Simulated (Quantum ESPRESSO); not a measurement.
Run report: CeO$_{2}$, band-structure run (part 1 of 2)

The run: band-structure run of CeO$_{2}$ (3 atoms in the cell). Method and program: Kohn-Sham DFT of a periodic cell, PBEsol, SSSP 1.3 efficiency PBE, spin-polarised (Quantum ESPRESSO 7.5).

The structure derives from an entry of the Crystallography Open Database.

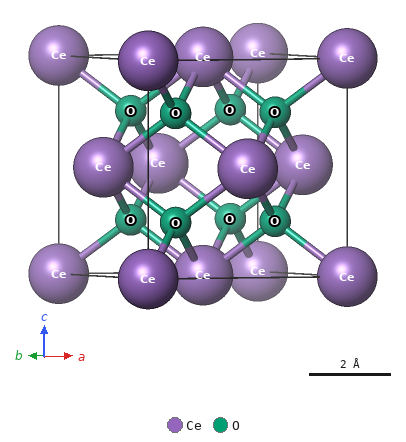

The input geometry (ball-and-stick view of the cell 4 times as large as that of the calculation, set on its symmetry axes, seen at an oblique angle). An atom can appear more than once, as a periodic image.

**The input**
```
&CONTROL
  calculation = 'scf'
  prefix = 'pwscf'
  outdir = './tmp'
  pseudo_dir = './pseudo'
  tprnfor = .true.
  tstress = .true.
  disk_io = 'low'
/
&SYSTEM
  ibrav = 0
  nat = 3
  ntyp = 2
  ecutwfc = 55
  ecutrho = 440
  nbnd = 22
  input_dft = 'pbesol'
  occupations = 'smearing'
  smearing = 'fd'
  degauss = 0.00367493
  nspin = 2
  starting_magnetization(1) = 0.0833
  starting_magnetization(2) = 0
/
&ELECTRONS
  conv_thr = 6d-10
  electron_maxstep = 120
  mixing_beta = 0.3
/
ATOMIC_SPECIES
Ce   140.1160 Ce.paw.z_12.atompaw.wentzcovitch.v1.2.upf
O     15.9990 O.pbe-n-kjpaw_psl.0.1.UPF
CELL_PARAMETERS angstrom
   0.0000000000    2.7036500000    2.7036500000
   2.7036500000    0.0000000000    2.7036500000
   2.7036500000    2.7036500000    0.0000000000
ATOMIC_POSITIONS crystal
Ce     0.0000000000    0.0000000000    0.0000000000
O      0.7500000000    0.7500000000    0.7500000000
O      0.2500000000    0.2500000000    0.2500000000
K_POINTS automatic
9 9 9 0 0 0
```

**File bands.in**
```
&CONTROL
  calculation = 'bands'
  prefix = 'pwscf'
  outdir = './tmp'
  pseudo_dir = './pseudo'
  disk_io = 'low'
  verbosity = 'high'
/
&SYSTEM
  ibrav = 0
  nat = 3
  ntyp = 2
  ecutwfc = 55
  ecutrho = 440
  nbnd = 22
  input_dft = 'pbesol'
  occupations = 'smearing'
  smearing = 'fd'
  degauss = 0.00367493
  nspin = 2
  starting_magnetization(1) = 0.0833
  starting_magnetization(2) = 0
/
&ELECTRONS
  conv_thr = 1d-08
  electron_maxstep = 120
  mixing_beta = 0.3
  diago_full_acc = .true.
  startingwfc = 'random'
/
ATOMIC_SPECIES
Ce   140.1160 Ce.paw.z_12.atompaw.wentzcovitch.v1.2.upf
O     15.9990 O.pbe-n-kjpaw_psl.0.1.UPF
CELL_PARAMETERS angstrom
   0.0000000000    2.7036500000    2.7036500000
   2.7036500000    0.0000000000    2.7036500000
   2.7036500000    2.7036500000    0.0000000000
ATOMIC_POSITIONS crystal
Ce     0.0000000000    0.0000000000    0.0000000000
O      0.7500000000    0.7500000000    0.7500000000
O      0.2500000000    0.2500000000    0.2500000000
K_POINTS crystal
60
 0.0000000000  0.0000000000  0.0000000000 1
 0.0625000000  0.0000000000  0.0625000000 1
 0.1250000000  0.0000000000  0.1250000000 1
 0.1875000000  0.0000000000  0.1875000000 1
 0.2500000000  0.0000000000  0.2500000000 1
 0.3125000000  0.0000000000  0.3125000000 1
 0.3750000000  0.0000000000  0.3750000000 1
 0.4375000000  0.0000000000  0.4375000000 1
 0.5000000000  0.0000000000  0.5000000000 1
 0.5000000000  0.0625000000  0.5625000000 1
 0.5000000000  0.1250000000  0.6250000000 1
 0.5000000000  0.1875000000  0.6875000000 1
 0.5000000000  0.2500000000  0.7500000000 1
 0.4375000000  0.3125000000  0.7500000000 1
 0.3750000000  0.3750000000  0.7500000000 1
 0.3375000000  0.3375000000  0.6750000000 1
 0.3000000000  0.3000000000  0.6000000000 1
 0.2625000000  0.2625000000  0.5250000000 1
 0.2250000000  0.2250000000  0.4500000000 1
 0.1875000000  0.1875000000  0.3750000000 1
 0.1500000000  0.1500000000  0.3000000000 1
 0.1125000000  0.1125000000  0.2250000000 1
 0.0750000000  0.0750000000  0.1500000000 1
 0.0375000000  0.0375000000  0.0750000000 1
 0.0000000000  0.0000000000  0.0000000000 1
 0.0625000000  0.0625000000  0.0625000000 1
 0.1250000000  0.1250000000  0.1250000000 1
 0.1875000000  0.1875000000  0.1875000000 1
 0.2500000000  0.2500000000  0.2500000000 1
 0.3125000000  0.3125000000  0.3125000000 1
 0.3750000000  0.3750000000  0.3750000000 1
 0.4375000000  0.4375000000  0.4375000000 1
 0.5000000000  0.5000000000  0.5000000000 1
 0.5250000000  0.4500000000  0.5250000000 1
 0.5500000000  0.4000000000  0.5500000000 1
 0.5750000000  0.3500000000  0.5750000000 1
 0.6000000000  0.3000000000  0.6000000000 1
 0.6250000000  0.2500000000  0.6250000000 1
 0.5833333333  0.2500000000  0.6666666667 1
 0.5416666667  0.2500000000  0.7083333333 1
 0.5000000000  0.2500000000  0.7500000000 1
 0.5000000000  0.2857142857  0.7142857143 1
 0.5000000000  0.3214285714  0.6785714286 1
 0.5000000000  0.3571428571  0.6428571429 1
 0.5000000000  0.3928571429  0.6071428571 1
 0.5000000000  0.4285714286  0.5714285714 1
 0.5000000000  0.4642857143  0.5357142857 1
 0.5000000000  0.5000000000  0.5000000000 1
 0.4821428571  0.4821428571  0.5357142857 1
 0.4642857143  0.4642857143  0.5714285714 1
 0.4464285714  0.4464285714  0.6071428571 1
 0.4285714286  0.4285714286  0.6428571429 1
 0.4107142857  0.4107142857  0.6785714286 1
 0.3928571429  0.3928571429  0.7142857143 1
 0.3750000000  0.3750000000  0.7500000000 1
 0.6250000000  0.2500000000  0.6250000000 1
 0.5937500000  0.1875000000  0.5937500000 1
 0.5625000000  0.1250000000  0.5625000000 1
 0.5312500000  0.0625000000  0.5312500000 1
 0.5000000000  0.0000000000  0.5000000000 1
```

Command:
```bash
OMP_NUM_THREADS=1 mpirun -n 2 pw.x -nk 2 -in pw.in > pw.out
OMP_NUM_THREADS=1 mpirun -n 2 pw.x -nk 2 -in bands.in > bands.out
```

**What the program printed**
```
This program is part of the open-source Quantum ESPRESSO suite
     for quantum simulation of materials; please cite
         "P. Giannozzi et al., J. Phys.:Condens. Matter 21 395502 (2009);
         "P. Giannozzi et al., J. Phys.:Condens. Matter 29 465901 (2017);
         "P. Giannozzi et al., J. Chem. Phys. 152 154105 (2020);
          URL
     in publications or presentations arising from this work. More details at

     file Ce.paw.z_12.atompaw.wentzcovitch.v1.2.upf: wavefunction(s)  6S 0P 5D 0D 4F 0F renormalized
     file O.pbe-n-kjpaw_psl.0.1.UPF: wavefunction(s)  2P renormalized

     IMPORTANT: XC functional enforced from input :
     Exchange-correlation= PBESOL
                           (   1   4  10   8   0   0   0)
     Any further DFT definition will be discarded
     Please, verify this is what you really want

     Message from routine setup:
     using ibrav=0 with symmetry is DISCOURAGED, use correct ibrav instead

     K-points division:     npool     =       2
     Subspace diagonalization in iterative solution of the eigenvalue problem:
     a serial algorithm will be used

     G-vector sticks info
     --------------------
     sticks:   dense  smooth     PW     G-vecs:    dense   smooth      PW
     Sum        1585     793    241                41559    14649    2445

     Using Slab Decomposition

     bravais-lattice index     =            0
     lattice parameter (alat)  =       7.2254  a.u.
     unit-cell volume          =     266.7338 (a.u.)^3
     number of atoms/cell      =            3
     number of atomic types    =            2
     number of electrons       =        24.00
     number of Kohn-Sham states=           22
     kinetic-energy cutoff     =      55.0000  Ry
     charge density cutoff     =     440.0000  Ry
     scf convergence threshold =      6.0E-10
     mixing beta               =       0.3000
     number of iterations used =            8  plain     mixing
     Exchange-correlation= PBESOL
                           (   1   4  10   8   0   0   0)

     celldm(1)=   7.225441  celldm(2)=   0.000000  celldm(3)=   0.000000
     celldm(4)=   0.000000  celldm(5)=   0.000000  celldm(6)=   0.000000

     crystal axes: (cart. coord. in units of alat)
               a(1) = (   0.000000   0.707107   0.707107 )
               a(2) = (   0.707107   0.000000   0.707107 )
               a(3) = (   0.707107   0.707107   0.000000 )

     reciprocal axes: (cart. coord. in units 2 pi/alat)
               b(1) = ( -0.707107  0.707107  0.707107 )
               b(2) = (  0.707107 -0.707107  0.707107 )
               b(3) = (  0.707107  0.707107 -0.707107 )

     PseudoPot. # 1 for Ce read from file:
     Ce.paw.z_12.atompaw.wentzcovitch.v1.2.upf
     Pseudo is Projector augmented-wave + core cor, Zval = 12.0
     Generated using ATOMPAW code
     Shape of augmentation charge: BESSEL
     Using radial grid of 1102 points,  8 beta functions with:
                l(1) =   0
                l(2) =   0
                l(3) =   1
                l(4) =   1
                l(5) =   2
                l(6) =   2
                l(7) =   3
                l(8) =   3
     Q(r) pseudized with 0 coefficients

     PseudoPot. # 2 for O  read from file:
     O.pbe-n-kjpaw_psl.0.1.UPF
     Pseudo is Projector augmented-wave + core cor, Zval =  6.0
     Generated using "atomic" code by A. Dal Corso  v.5.0.99 svn rev. 10869
     Shape of augmentation charge: BESSEL
     Using radial grid of 1095 points,  4 beta functions with:
                l(1) =   0
                l(2) =   0
                l(3) =   1
                l(4) =   1
     Q(r) pseudized with 0 coefficients

     atomic species   valence    mass     pseudopotential
     Ce               12.00   140.11600     Ce( 1.00)
     O                 6.00    15.99900     O ( 1.00)

     Starting magnetic structure
     atomic species   magnetization
     Ce              0.083
     O               0.000

     48 Sym. Ops., with inversion, found

   Cartesian axes

     site n.     atom                  positions (alat units)
         1        Ce     tau(   1) = (   0.0000000   0.0000000   0.0000000  )
         2        O      tau(   2) = (   1.0606602   1.0606602   1.0606602  )
         3        O      tau(   3) = (   0.3535534   0.3535534   0.3535534  )

     number of k points=    35  Fermi-Dirac smearing, width (Ry)=  0.0037
                       cart. coord. in units 2pi/alat
        k(    1) = (   0.0000000   0.0000000   0.0000000), wk =   0.0013717
        k(    2) = (   0.0785674   0.0785674  -0.0785674), wk =   0.0109739
        k(    3) = (   0.1571348   0.1571348  -0.1571348), wk =   0.0109739
        k(    4) = (   0.2357023   0.2357023  -0.2357023), wk =   0.0109739
        k(    5) = (   0.3142697   0.3142697  -0.3142697), wk =   0.0109739
        k(    6) = (   0.1571348   0.0000000  -0.0000000), wk =   0.0082305
        k(    7) = (   0.2357023   0.0785674  -0.0785674), wk =   0.0329218
        k(    8) = (   0.3142697   0.1571348  -0.1571348), wk =   0.0329218
        k(    9) = (   0.3928371   0.2357023  -0.2357023), wk =   0.0329218
        k(   10) = (  -0.2357023  -0.3928371   0.3928371), wk =   0.0329218
        k(   11) = (  -0.1571348  -0.3142697   0.3142697), wk =   0.0329218
        k(   12) = (  -0.0785674  -0.2357023   0.2357023), wk =   0.0329218
        k(   13) = (  -0.0000000  -0.1571348   0.1571348), wk =   0.0164609
        k(   14) = (   0.3142697   0.0000000  -0.0000000), wk =   0.0082305
        k(   15) = (   0.3928371   0.0785674  -0.0785674), wk =   0.0329218
        k(   16) = (   0.4714045   0.1571348  -0.1571348), wk =   0.0329218
        k(   17) = (  -0.1571348  -0.4714045   0.4714045), wk =   0.0329218
        k(   18) = (  -0.0785674  -0.3928371   0.3928371), wk =   0.0329218
        k(   19) = (  -0.0000000  -0.3142697   0.3142697), wk =   0.0164609
        k(   20) = (   0.4714045   0.0000000  -0.0000000), wk =   0.0082305
        k(   21) = (   0.5499719   0.0785674  -0.0785674), wk =   0.0329218
        k(   22) = (  -0.0785674  -0.5499719   0.5499719), wk =   0.0329218
        k(   23) = (  -0.0000000  -0.4714045   0.4714045), wk =   0.0164609
        k(   24) = (   0.6285394   0.0000000  -0.0000000), wk =   0.0082305
        k(   25) = (  -0.0000000  -0.6285394   0.6285394), wk =   0.0164609
        k(   26) = (   0.3142697   0.1571348  -0.0000000), wk =   0.0329218
        k(   27) = (   0.3928371   0.2357023  -0.0785674), wk =   0.0658436
        k(   28) = (  -0.2357023  -0.3928371   0.5499719), wk =   0.0658436
        k(   29) = (   0.4714045   0.1571348  -0.0000000), wk =   0.0329218
        k(   30) = (  -0.1571348  -0.4714045   0.6285394), wk =   0.0658436
        k(   31) = (  -0.0785674  -0.3928371   0.5499719), wk =   0.0658436
        k(   32) = (  -0.0000000  -0.3142697   0.4714045), wk =   0.0329218
        k(   33) = (  -0.0785674  -0.5499719   0.7071068), wk =   0.0329218
        k(   34) = (  -0.0000000  -0.4714045   0.6285394), wk =   0.0329218
        k(   35) = (  -0.0785674  -0.3928371   0.7071068), wk =   0.0329218

     Dense  grid:    41559 G-vectors     FFT dimensions: (  50,  50,  50)

     Smooth grid:    14649 G-vectors     FFT dimensions: (  36,  36,  36)

     Generating pointlists ...
     new r_m :   0.2526 (alat units)  1.8252 (a.u.) for type    1
     new r_m :   0.2526 (alat units)  1.8252 (a.u.) for type    2

     Initial potential from superposition of free atoms

     starting charge      23.9930, renormalised to      24.0000
     Starting wfcs are   40 randomized atomic wfcs
     Checking if some PAW data can be deallocated...

     Self-consistent Calculation

     iteration #  1     ecut=    55.00 Ry     beta= 0.30
     Davidson diagonalization with overlap
     ethr =  1.00E-02,  avg # of iterations =  2.1

     total energy              =    -557.88905987 Ry
     estimated scf accuracy    <       1.44524730 Ry

     total magnetization       =     0.00 Bohr mag/cell
     absolute magnetization    =     0.08 Bohr mag/cell

     iteration #  2     ecut=    55.00 Ry     beta= 0.30
     Davidson diagonalization with overlap
     ethr =  6.02E-03,  avg # of iterations =  2.0

     total energy              =    -557.82615840 Ry
     estimated scf accuracy    <       1.89545926 Ry

     total magnetization       =     0.06 Bohr mag/cell
     absolute magnetization    =     0.52 Bohr mag/cell

     iteration #  3     ecut=    55.00 Ry     beta= 0.30
     Davidson diagonalization with overlap
     ethr =  6.02E-03,  avg # of iterations =  1.0

     total energy              =    -558.24059722 Ry
     estimated scf accuracy    <       0.31224326 Ry

     total magnetization       =    -0.00 Bohr mag/cell
     absolute magnetization    =     0.10 Bohr mag/cell

     iteration #  4     ecut=    55.00 Ry     beta= 0.30
     Davidson diagonalization with overlap
     ethr =  1.30E-03,  avg # of iterations =  1.0

     total energy              =    -558.20083514 Ry
     estimated scf accuracy    <       0.11054369 Ry

     total magnetization       =     0.00 Bohr mag/cell
     absolute magnetization    =     0.10 Bohr mag/cell

     iteration #  5     ecut=    55.00 Ry     beta= 0.30
     Davidson diagonalization with overlap
     ethr =  4.61E-04,  avg # of iterations =  2.0

     total energy              =    -558.21748294 Ry
     estimated scf accuracy    <       0.23795127 Ry

     total magnetization       =     0.00 Bohr mag/cell
     absolute magnetization    =     0.09 Bohr mag/cell

     iteration #  6     ecut=    55.00 Ry     beta= 0.30
     Davidson diagonalization with overlap
     ethr =  4.61E-04,  avg # of iterations =  1.0

     total energy              =    -558.23565332 Ry
     estimated scf accuracy    <       0.00287474 Ry

     total magnetization       =    -0.00 Bohr mag/cell
     absolute magnetization    =     0.04 Bohr mag/cell

     iteration #  7     ecut=    55.00 Ry     beta= 0.30
     Davidson diagonalization with overlap
     ethr =  1.20E-05,  avg # of iterations =  3.0

     total energy              =    -558.23612733 Ry
     estimated scf accuracy    <       0.00532572 Ry

     total magnetization       =    -0.00 Bohr mag/cell
     absolute magnetization    =     0.03 Bohr mag/cell

     iteration #  8     ecut=    55.00 Ry     beta= 0.30
     Davidson diagonalization with overlap
     ethr =  1.20E-05,  avg # of iterations =  1.0

     total energy              =    -558.23502595 Ry
     estimated scf accuracy    <       0.00738174 Ry

     total magnetization       =    -0.00 Bohr mag/cell
     absolute magnetization    =     0.03 Bohr mag/cell

     iteration #  9     ecut=    55.00 Ry     beta= 0.30
     Davidson diagonalization with overlap
     ethr =  1.20E-05,  avg # of iterations =  1.5

     total energy              =    -558.23537234 Ry
     estimated scf accuracy    <       0.00050397 Ry

     total magnetization       =    -0.00 Bohr mag/cell
     absolute magnetization    =     0.00 Bohr mag/cell

     iteration # 10     ecut=    55.00 Ry     beta= 0.30
     Davidson diagonalization with overlap
     ethr =  2.10E-06,  avg # of iterations =  1.7

     total energy              =    -558.23537166 Ry
     estimated scf accuracy    <       0.00009960 Ry

     total magnetization       =    -0.00 Bohr mag/cell
     absolute magnetization    =     0.00 Bohr mag/cell

     iteration # 11     ecut=    55.00 Ry     beta= 0.30
     Davidson diagonalization with overlap
     ethr =  4.15E-07,  avg # of iterations =  1.9

     total energy              =    -558.23538087 Ry
     estimated scf accuracy    <       0.00000432 Ry

     total magnetization       =    -0.00 Bohr mag/cell
     absolute magnetization    =     0.00 Bohr mag/cell

     iteration # 12     ecut=    55.00 Ry     beta= 0.30
     Davidson diagonalization with overlap
     ethr =  1.80E-08,  avg # of iterations =  3.1

     total energy              =    -558.23538270 Ry
     estimated scf accuracy    <       0.00000013 Ry

     total magnetization       =    -0.00 Bohr mag/cell
     absolute magnetization    =     0.00 Bohr mag/cell

     iteration # 13     ecut=    55.00 Ry     beta= 0.30
     Davidson diagonalization with overlap
     ethr =  5.29E-10,  avg # of iterations =  4.8

     total energy              =    -558.23538349 Ry
     estimated scf accuracy    <       0.00000520 Ry

     total magnetization       =    -0.00 Bohr mag/cell
     absolute magnetization    =     0.00 Bohr mag/cell

     iteration # 14     ecut=    55.00 Ry     beta= 0.30
     Davidson diagonalization with overlap
     ethr =  5.29E-10,  avg # of iterations =  1.3

     total energy              =    -558.23538193 Ry
     estimated scf accuracy    <       0.00000657 Ry

     total magnetization       =    -0.00 Bohr mag/cell
     absolute magnetization    =     0.00 Bohr mag/cell

     iteration # 15     ecut=    55.00 Ry     beta= 0.30
     Davidson diagonalization with overlap
     ethr =  5.29E-10,  avg # of iterations =  3.6

     total energy              =    -558.23538264 Ry
     estimated scf accuracy    <       0.00000001 Ry

     total magnetization       =    -0.00 Bohr mag/cell
     absolute magnetization    =     0.00 Bohr mag/cell

     iteration # 16     ecut=    55.00 Ry     beta= 0.30
     Davidson diagonalization with overlap
     ethr =  5.78E-11,  avg # of iterations =  2.8

     total energy              =    -558.23538264 Ry
     estimated scf accuracy    <          7.1E-09 Ry

     total magnetization       =    -0.00 Bohr mag/cell
     absolute magnetization    =     0.00 Bohr mag/cell

     iteration # 17     ecut=    55.00 Ry     beta= 0.30
     Davidson diagonalization with overlap
     ethr =  2.94E-11,  avg # of iterations =  2.0

     Magnetic moment per site  (integrated on atomic sphere of radius R)
     atom   1 (R=0.253)  charge=  7.1040  magn= -0.0000
     atom   2 (R=0.253)  charge=  6.1853  magn= -0.0000
     atom   3 (R=0.253)  charge=  6.1853  magn= -0.0000

     End of self-consistent calculation

 ------ SPIN UP ------------

          k = 0.0000 0.0000 0.0000 (  1837 PWs)   bands (ev):

   -21.5496  -5.3994  -4.4117  -3.6845  -3.6845  -3.6845   6.9203   6.9203
     6.9203  10.2428  10.2428  10.2428  13.1520  13.1520  13.1520  13.4237
    13.8322  13.8322  13.8322  16.8740  16.8740  17.6605

          k = 0.0786 0.0786-0.0786 (  1847 PWs)   bands (ev):

   -21.5250  -5.8526  -4.5145  -3.7154  -3.7154  -3.2145   7.0381   7.0381
     7.2444  10.1233  10.1945  10.1945  13.1396  13.1396  13.1531  13.4392
    13.7186  13.7540  13.7540  17.0603  17.0603  18.0438

          k = 0.1571 0.1571-0.1571 (  1850 PWs)   bands (ev):

   -21.4619  -6.5904  -4.7872  -3.7918  -3.7918  -2.3898   7.3269   7.3269
     8.0459   9.8869  10.0954  10.0954  13.0992  13.0992  13.1559  13.4123
    13.5370  13.6464  13.6464  17.4117  17.4117  18.7611

          k = 0.2357 0.2357-0.2357 (  1853 PWs)   bands (ev):

   -21.3883  -7.2004  -5.0665  -3.8755  -3.8755  -1.6630   7.6245   7.6245
     8.9112   9.7331  10.0417  10.0417  13.0482  13.0482  13.1053  13.1592
    13.6289  13.6303  13.6303  17.6207  17.6207  19.1503

          k = 0.3143 0.3143-0.3143 (  1841 PWs)   bands (ev):

   -21.3392  -7.5394  -5.2324  -3.9284  -3.9284  -1.2399   7.7883   7.7883
     9.4586   9.6726  10.0559  10.0559  12.8622  13.0195  13.0195  13.1613
    13.6658  13.6658  13.7389  17.6389  17.6389  19.5901

          k = 0.1571 0.0000-0.0000 (  1848 PWs)   bands (ev):

   -21.5168  -5.9685  -4.5164  -3.7640  -3.7640  -3.0492   7.1270   7.1270
     7.2691   9.7515  10.3416  10.3416  13.1082  13.1602  13.1602  13.4461
    13.6163  13.7707  13.7707  17.0834  17.1273  18.1779

          k = 0.2357 0.0786-0.0786 (  1843 PWs)   bands (ev):
```

Timing: the PBEsol band structure behind this (3 atoms in its input) took 2.5 min of wall time on 2 MPI ranks of Arm Neoverse V1. The host was shared with other jobs.
